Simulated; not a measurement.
## CrPdO2: Hubbard U from linear response

Wanted: U for Cr in CrPdO2 without fitting to experiment.

Program: an electronic-structure code. Level of theory: functionals named at each step; plane waves, collinear spin, no spin–orbit coupling. Results are calculated unless marked as measured.

In doubt: warnings of the run leave room for a lower electronic state (step 2), so energies may not be the lowest and differences between runs may mislead.

## 1. The structure

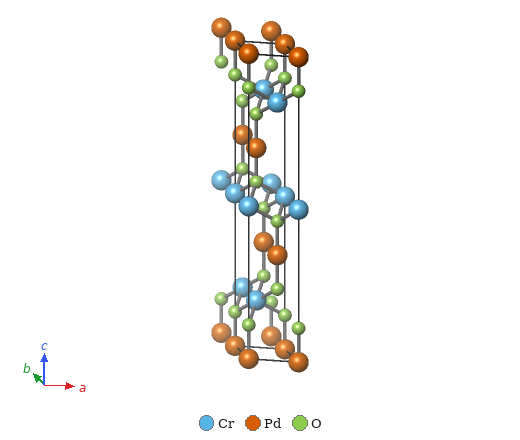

Start, viewed slightly off an axis; chromium blue, palladium orange, oxygen green. 1×2×1 cells are drawn. This picture shows the conventional cell, with its axes. Some periodic images of atoms are drawn too.

The cell comes from a database of computed structures, and need not be the one that the compound takes in experiment.

## 2. The magnetic state

The response depends on the magnetic state, so a state is chosen first, with a typed U.

3 starts were run under PBE with U = 3.57 eV on Cr d; the lowest per atom is taken, and its run is shown. Energies are taken at zero occupation width.

The input, input.yaml:

```yaml
crystal:
  lattice:
    - [1.47205629, 0.849892095, 6.01939764]
    - [-2.94411258, 1.69978419, 12.03879528]
    - [-1.47205629, -0.849892096, 12.03879528]
  atoms:
    - { symbol: Cr, position: [0.5, 0.0, 0.5], spin: 3.0 }
    - { symbol: Cr, position: [0.5, 0.5, 0.5], spin: -3.0 }
    - { symbol: Pd, position: [0.0, 0.0, 0.0] }
    - { symbol: Pd, position: [0.0, 0.5, 0.0] }
    - { symbol: O, position: [0.88867409, 0.0, 0.88867409] }
    - { symbol: O, position: [0.88867409, 0.5, 0.88867409] }
    - { symbol: O, position: [0.11132591, 0.0, 0.11132591] }
    - { symbol: O, position: [0.11132591, 0.5, 0.11132591] }
magnetization:
  spin_polarized: true
kpoints:
  mp_grid: { grid: [10, 10, 10] }
hamiltonian:
  xc: pbe
  hubbard: { sites: [{ species: Cr, l: d, u_eff: 3.57 }] }
scf:
  occupations: { method: fermi_dirac, width: 0.05 }
output:
  eigenvalues: true
```

The run is started by

```bash
$ dft run input.yaml --threads 2 --pin off --max-ram 5120MiB --backend cpu --events-out ev --progress --plain --runs-dir out
```

Numbers of over 12 decimals in the logs are rounded to 6 here.

The program printed:

```text
basis.fft_grid_basis auto: the FFT boxes are laid along the combinations [[1, 0, 0], [0, 1, -1], [-2, 0, 1]] of the cell's own vectors, 6.255, 2.944 and 5.099 Å long. The dense box has 45×20×36 points. Along the cell's own vectors, as sized, it would have 45×90×90, 11.25 times as many. basis.fft_grid_basis: typed keeps the cell's own vectors: state it where this run's energies or levels are differenced outside the engine with another run's, or held beside a run that keeps those vectors.
Cr: projections on atomic orbitals take those of the free atom [Ne] 3s2 3p6 3d5 4s1, of charge +0.00 (hamiltonian.pseudopotentials.projection_atoms); the dataset's partial waves leave at most 7.0e-7 of an orbital's norm unspanned inside its sphere
Pd: projections on atomic orbitals take those of the free atom [Ar 3d10] 4s2 4p6 4d10, of charge +0.00 (hamiltonian.pseudopotentials.projection_atoms); the dataset's partial waves leave at most 1.0e-5 of an orbital's norm unspanned inside its sphere
O: projections on atomic orbitals take those of the free atom [He] 2s2 2p4, of charge +0.00 (hamiltonian.pseudopotentials.projection_atoms); the dataset's partial waves leave at most 1.9e-8 of an orbital's norm unspanned inside its sphere
Engine: dft, aarch64-unknown-linux-gnu
Pseudopotentials: kind: paw
Pseudopotential: Cr, paw, valence charge 14, recommended cutoff 420 eV (normal), Cr.paw
Pseudopotential: Pd, paw, valence charge 18, recommended cutoff 420 eV (normal), Pd.paw
Pseudopotential: O, paw, valence charge 6, recommended cutoff 420 eV (normal), O.paw
Functional definition: PBE
  parameter kappa = 0.804
[...]
Spin contamination: 3.0274 ħ² per cell (⟨S²⟩ above its minimum at these occupations)
Per-site moments (μB) at R_I (Å): [(2.417120, 0.813365), (-2.417120, 0.813365), (-0.00554977, 0.829267), (0.00554977, 0.829267), (0.00805252, 0.813365), (-0.00805252, 0.813365), (0.00805252, 0.813365), (-0.00805252, 0.813365)]
Free energy (F): -22967.667659 eV
Harris-Foulkes:  -22967.667659 eV  (|F-HF|=9.07e-9)
Internal energy: -22967.651972 eV  (E = F + TS)
E sigma→0 (E₀):  -22967.659816 eV
Entropy (-TS):   -0.015687 eV (-1.961 meV/atom)
Fermi energy:    13.625081 eV
--- Per-component energies (eV) ---
  E_band       = -868.518313
  E_kinetic    = 2408.410589
  E_local      = -8398.870300  (includes V_loc(G=0)·N_el)
  E_nonlocal   = 790.119127
  E_hartree    = 3384.833291
  E_xc         = -907.681102
  E_vxc        = -1150.620135  (∫ρ·V_xc dr)
  E_hubbard    = 3.965368  (on-site DFT+U / exact-exchange correction)
  E_vhub       = -7.617263  (the Hubbard potential's part of the band-sum identity)
  E_paw        = -10524.782711  (= ΣΔE_a)
  E_vpaw       = -1279.625047  (= ΣTr[D̂ρ^β])
  E_aug_tail   = 0.011312  (compensation charges beyond the density's cutoff)
  E_ewald      = -9723.657546
  E_smearing   = -0.015687  (= −TS)
  E_closure    = 0.000000  (closes the sum)
  Σ components = -22967.667659   (vs F -22967.667659, Δ=0.00e0)
--- Band table (eV; the first three rows and the last of 624) ---
  k-point 0 ↑: bands = [... 40 lower, 12.1909, 12.4078, 12.4485, 13.2247, 14.2221, 16.0567, 16.5249, 16.6887, ... 9 higher]
  k-point 1 ↑: bands = [... 40 lower, 12.1425, 12.3638, 12.4992, 12.8426, 14.1546, 16.1723, 16.3438, 16.5278, ... 9 higher]
  k-point 2 ↑: bands = [... 40 lower, 12.0311, 12.1809, 12.2640, 12.6515, 14.1354, 16.0627, 16.4247, 16.5897, ... 9 higher]
  k-point 311 ↓: bands = [... 40 lower, 12.2219, 12.2304, 12.2516, 12.7266, 13.0003, 16.0189, 16.2772, 16.6729, ... 9 higher]
Occupation matrices written to <dir>
[key lines of the parts left out:]
SCF converged after 15 iterations
Magnetization: 0.0000 μB (44.0000 up, 44.0000 down)
```

Run time: 64 s. Hardware: 2 threads of Arm Neoverse V2, shared host; peak memory 2.3 GiB; 2.1 min of CPU time.

In the SCF lines HF is the Harris–Foulkes energy and dr2 the Hartree energy of the density residual, in eV; the loop may stop once dr2 is under the threshold and the program's other checks hold. Hψ counts applications of the Hamiltonian.

```csv
start,atoms,final state,energy (meV an atom)
parallel +,4,ferromagnetic,3.0
"compensated q=(1/2,1/2,1/2) +−",8,antiferromagnetic,3.9
"compensated q=(0,1/2,1/2) +−",8,antiferromagnetic,0.0
```

Spin moment in the sphere by atom:

```
atom  spin moment in the sphere (μB)
 Cr1                            2.42
 Cr2                           -2.42
 Pd3                           -0.01
 Pd4                            0.01
  O5                            0.01
  O6                           -0.01
  O7                            0.01
  O8                           -0.01
```

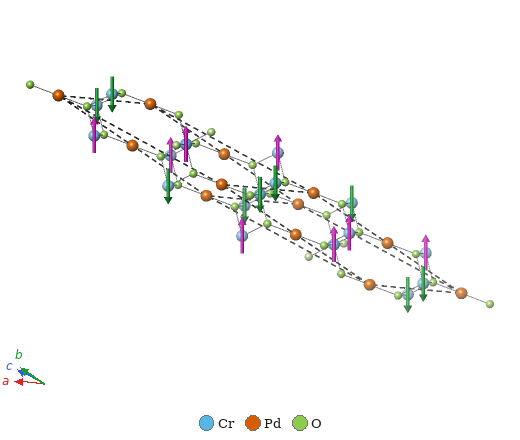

Spin moment in the sphere as arrows, the longest 2.42 μB. Up and down stand for the sign. Arrows give size and sign along the axis of quantisation, drawn up and down the page. The two directions have two colours. Some periodic images of atoms are drawn too.

Spin density of the compensated q=(1/2,1/2,1/2) +− start:

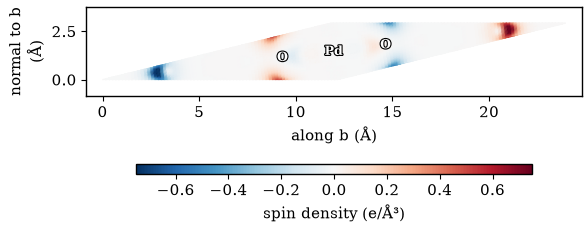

Spin density in the bc plane at fractional x = 0.000, with atoms of Pd and O within 0.2 Å of it. The map starts off the cell's origin, so that atoms lie inside it.

## 3. PBE, one cell

The cheapest recipe shifts the site in the one cell.

input.yaml: that of step 2 with these lines changed.

```diff
@@ -6,4 +6,4 @@
   atoms:
-    - { symbol: Cr, position: [0.5, 0.0, 0.5], spin: 3.0 }
-    - { symbol: Cr, position: [0.5, 0.5, 0.5], spin: -3.0 }
+    - { symbol: Cr, position: [0.5, 0.0, 0.5], spin: 2.7 }
+    - { symbol: Cr, position: [0.5, 0.5, 0.5], spin: -2.7 }
     - { symbol: Pd, position: [0.0, 0.0, 0.0] }
@@ -17,6 +17,6 @@
 kpoints:
-  mp_grid: { grid: [10, 10, 10] }
+  mp_grid: { grid: [7, 7, 7] }
 hamiltonian:
   xc: pbe
-  hubbard: { sites: [{ species: Cr, l: d, u_eff: 3.57 }] }
+  hubbard: { sites: [{ species: Cr, l: d, u_eff: linear-response }] }
 scf:
```

The program printed:

```text
[...]
davidson cushion auto → off  (block headroom 13 ≥ Hubbard manifold empty extent 5; pin scf.eigensolver.cushion to override)
LR-U cycle 1: input U_eff = [0.000, 0.000] eV
Crystal: 8 atoms, lattice volume = 90.370 Å³
Basis set: ecut = 420 eV, 1759 PW (Γ), FFT grids on a1, a2−a3, −2a1+a3
Bands: 57, of which v1, the nominal top of the filled ones, is band 44 counted from 1 (43 counted from 0)
Symmetry: 4 space group operations
[...]
k-points: 100 of 343
[...]
Starting moments: Σ|m| = 5.4 μB on 2 of 8 sites
[...]
iter 1 solved again at ethr=2.10e-2 eV; its pass at ethr=1.00e-1 eV (dr2=1.85e1 eV) is discarded
[...]
SCF iter  19: F=-22971.954662 eV  HF=-22971.954662 eV  |F-HF|=7.28e-12  |Δ(HF+E_count)|=  3.64e-12  Δρ=1.06e-8 (↑1.06e-8 ↓1.06e-8)  dr2=4.75e-13  dr2_m=1.14e-14  M=0.000 μB ∫|m|=5.775 μB  ethr=1.60e-12 (applied; sched 1.00e-12)  ⟨swp⟩=2.0  Hψ=10183  notcnv=0
SCF 1 converged in 19 iterations: F = -22971.954662 eV  dr2 = 4.75e-13
[...]
Starting moments: Σ|m| = 5.4 μB on 2 of 8 sites; this step starts from the density that it was given
[...]
the translation (0, 0.5, 0) carries every atom to within crystal.symmetry.tolerance of an atom of its element with the starting moment reversed, but both spin channels are solved: the Hamiltonian holds a term that the translation does not carry onto itself
[...]
SCF 2 converged in 13 iterations: F = -22971.899000 eV  dr2 = 2.78e-12
[...]
SCF 3 converged in 13 iterations: F = -22972.010347 eV  dr2 = 2.90e-12
LR-U cycle 1: largest |computed − input| of the U and V asked for = 4.5182 eV
LR-U result after 1 cycle(s), on one cell, whose images are shifted too, at d_alpha = 0.0125 eV:
  orbit [0]: n₀ = 4.4539, χ₀ = -0.4238 eV⁻¹, χ = -0.1453 eV⁻¹, U = 4.518 eV, projected Ū = 4.518 eV over the magnetic orbit of site 0 (written back: yes)
[...]
Signs of the perturbation — the screened responses to the two lie 0.01 % off their mean on orbit [0]
[...]
SCF 4 converged in 15 iterations: F = -22966.626319 eV  dr2 = 6.40e-9
SCF converged after 15 iterations
Magnetization: 0.0000 μB (44.0000 up, 44.0000 down)
Absolute magnetization: 6.3390 μB (∫|ρ↑−ρ↓|, with the PAW one-centre terms)
[...]
Per-site moments (μB) at R_I (Å): [(2.443283, 0.813365), (-2.443283, 0.813365), (-0.00930036, 0.829267), (0.00930036, 0.829267), (0.010782, 0.813365), (-0.010782, 0.813365), (0.010782, 0.813365), (-0.010782, 0.813365)]
Free energy (F): -22966.626319 eV
[...]
Internal energy: -22966.607188 eV  (E = F + TS)
E sigma→0 (E₀):  -22966.616754 eV
Entropy (-TS):   -0.019131 eV (-2.391 meV/atom)
Fermi energy:    13.777325 eV
[...]
--- Band table (eV; the first three rows and the last of 200) ---
  k-point 0 ↑: bands = [... 40 lower, 12.2045, 12.4126, 12.4517, 13.2321, 14.2581, 16.1434, 16.6595, 16.7529, ... 9 higher]
  k-point 1 ↑: bands = [... 40 lower, 12.1186, 12.3007, 12.5028, 12.5601, 14.1599, 16.2719, 16.3740, 16.6263, ... 9 higher]
  k-point 2 ↑: bands = [... 40 lower, 12.2639, 12.2765, 12.4420, 12.6601, 14.1883, 16.0752, 16.6160, 16.8485, ... 9 higher]
  k-point 99 ↓: bands = [... 40 lower, 12.5357, 13.0055, 13.0088, 13.2321, 14.4692, 16.4479, 16.5081, 16.6796, ... 9 higher]
Occupation matrices written to <dir>
```

The job ended after 1.9 min (2 threads; peak memory 1.3 GiB; 3.8 min of CPU time).

The response of each shell:

```csv
site,electrons,χ₀ (1/eV),χ (1/eV),U (eV)
Cr1,4.454,-0.4238,-0.1453,4.52
Cr2,4.454,-0.4238,-0.1453,4.52
```

For Cr1 the on-site elements alone give 1/χ₀ − 1/χ = 4.52 eV, the inverses of the full matrices 4.51 eV, and the program reports 4.52 eV, after an interpolation towards a dense mesh that it makes on unshifted meshes and on single cells of several shells. The state, moments and gap printed next belong to the closing SCF at this U.

Read from the output:

| Property | Result |
| --- | --- |
| magnetization | 0 μB |
| final state | antiferromagnetic |
| largest moment | 2.443 μB |

U on Cr is 4.52 eV. All images of the site are shifted together here, so the value is not converged.

## 4. PBE, q-mesh 2×2×2

A mesh of wavevectors stands for a supercell in which the shifted site is farther from its images.

input.yaml: that of step 3 with these lines changed.

```diff
@@ -17,6 +17,8 @@
 kpoints:
-  mp_grid: { grid: [7, 7, 7] }
+  mp_grid: { grid: [8, 8, 8] }
 hamiltonian:
   xc: pbe
-  hubbard: { sites: [{ species: Cr, l: d, u_eff: linear-response }] }
+  hubbard:
+    sites: [{ species: Cr, l: d, u_eff: linear-response }]
+    lr: { qmesh: [2, 2, 2] }
 scf:
```

The program printed:

```text
basis.fft_grid_basis auto: the FFT boxes are laid along the combinations [[1, 0, 0], [0, 1, -1], [-2, 0, 1]] of the cell's own vectors, 6.255, 2.944 and 5.099 Å long. The dense box has 45×20×36 points. Along the cell's own vectors, as sized, it would have 45×90×90, 11.25 times as many. basis.fft_grid_basis: typed keeps the cell's own vectors: state it where this run's energies or levels are differenced outside the engine with another run's, or held beside a run that keeps those vectors.
Cr: projections on atomic orbitals take those of the free atom [Ne] 3s2 3p6 3d5 4s1, of charge +0.00 (hamiltonian.pseudopotentials.projection_atoms); the dataset's partial waves leave at most 7.0e-7 of an orbital's norm unspanned inside its sphere
Pd: projections on atomic orbitals take those of the free atom [Ar 3d10] 4s2 4p6 4d10, of charge +0.00 (hamiltonian.pseudopotentials.projection_atoms); the dataset's partial waves leave at most 1.0e-5 of an orbital's norm unspanned inside its sphere
O: projections on atomic orbitals take those of the free atom [He] 2s2 2p4, of charge +0.00 (hamiltonian.pseudopotentials.projection_atoms); the dataset's partial waves leave at most 1.9e-8 of an orbital's norm unspanned inside its sphere
Engine: dft, aarch64-unknown-linux-gnu
Pseudopotentials: kind: paw
Pseudopotential: Cr, paw, valence charge 14, recommended cutoff 420 eV (normal), Cr.paw
Pseudopotential: Pd, paw, valence charge 18, recommended cutoff 420 eV (normal), Pd.paw
Pseudopotential: O, paw, valence charge 6, recommended cutoff 420 eV (normal), O.paw
Functional definition: PBE
  parameter kappa = 0.804
  parameter beta = 0.066725
  exchange = pbe_x(kappa = kappa, mu = beta*pi^2/3)
  correlation = pbe_c(beta = beta)
[...]
SCF iter  15: F=—  HF=-22971.966854 eV  |F-HF|=—  |Δ(HF+E_count)|=  8.59e-10  Δρ=7.14e-7 (↑7.14e-7 ↓7.14e-7)  dr2=2.02e-9  dr2_m=7.10e-11  M=0.000 μB ∫|m|=5.748 μB  β_m=0.97  ethr=2.08e-12 (applied; sched 1.28e-12)  ⟨swp⟩=3.0  Hψ=21728  notcnv=0  defer=3
SCF iter  16: F=—  HF=-22971.966854 eV  |F-HF|=—  |Δ(HF+E_count)|=  1.27e-10  Δρ=2.63e-7 (↑2.63e-7 ↓2.63e-7)  dr2=3.02e-10  dr2_m=8.42e-12  M=0.000 μB ∫|m|=5.748 μB  β_m=0.99  ethr=1.61e-12 (applied; sched 1.28e-12)  ⟨swp⟩=2.0  Hψ=17221  notcnv=0  defer=2
SCF iter  17: F=—  HF=-22971.966854 eV  |F-HF|=—  |Δ(HF+E_count)|=  1.46e-11  Δρ=6.17e-8 (↑6.17e-8 ↓6.17e-8)  dr2=2.04e-11  dr2_m=4.20e-13  M=0.000 μB ∫|m|=5.748 μB  β_m=0.91  ethr=1.71e-12 (applied; sched 1.00e-12)  ⟨swp⟩=2.0  Hψ=17218  notcnv=0
SCF iter  18: F=-22971.966854 eV  HF=-22971.966854 eV  |F-HF|=0.00e0  |Δ(HF+E_count)|=  7.28e-12  Δρ=1.59e-8 (↑1.59e-8 ↓1.59e-8)  dr2=1.95e-12  dr2_m=2.64e-14  M=0.000 μB ∫|m|=5.748 μB  ethr=1.61e-12 (applied; sched 1.00e-12)  ⟨swp⟩=2.0  Hψ=17209  notcnv=0
SCF 1 converged in 18 iterations: F = -22971.966854 eV  dr2 = 1.95e-12
[...]
LR-U reference ψ shed before the perturbed-orbit SCFs — 0.51 GiB of wavefunction and exchange-operator storage released
NSCF: frozen V_eff on 170 k-points
NSCF: frozen V_eff on 170 k-points
DFPT response loops at q = (0, 0, 0) (fractional): preconditioner auto → Kerker (q_TF=auto, 2.716 Å⁻¹) (partly filled bands, converged f_vac=0.005); β = 1.00, the filter's whole step (`scf.mixing.beta` (0.30) is not read by the response loops under this deck's `scf.mixing.preconditioner`; to damp them name `kerker` or `kerker_dos`, under which they read `scf.mixing.beta`, and type it under 1.00, their step now; both keys bind the ground state too); Broyden in place of MSR1
NSCF: frozen V_eff on 340 k-points
DFPT response loops at q = (0, 0, -0.5) (fractional): mixed as the last ones told, above
NSCF: frozen V_eff on 340 k-points
DFPT response loops at q = (0, -0.5, 0) (fractional): mixed as the last ones told, above
```

Run time: 11 min. Hardware: 2 threads; peak memory 3.3 GiB.

The run was stopped unfinished when the time set aside for it ran out, so what it printed is not taken as a result.

(Continued in part 2 of 2.)

[Logs and program files are shortened in this print: banners, set-up blocks, solver, clock and traceback lines can be left out without a mark of their own.]

[Logs are printed without paths, hosts, clocks, repeated set-up lines and the standing remarks that a program may print on its own settings, such as how far it seeks lower states.]

[Hosts, paths, dates, database ids (printed as entryN), source tags and the programs' standing remarks are cut or masked in the printed files.]

[Where a cell is said to come from a database of computed structures, the database is the Materials Project.]
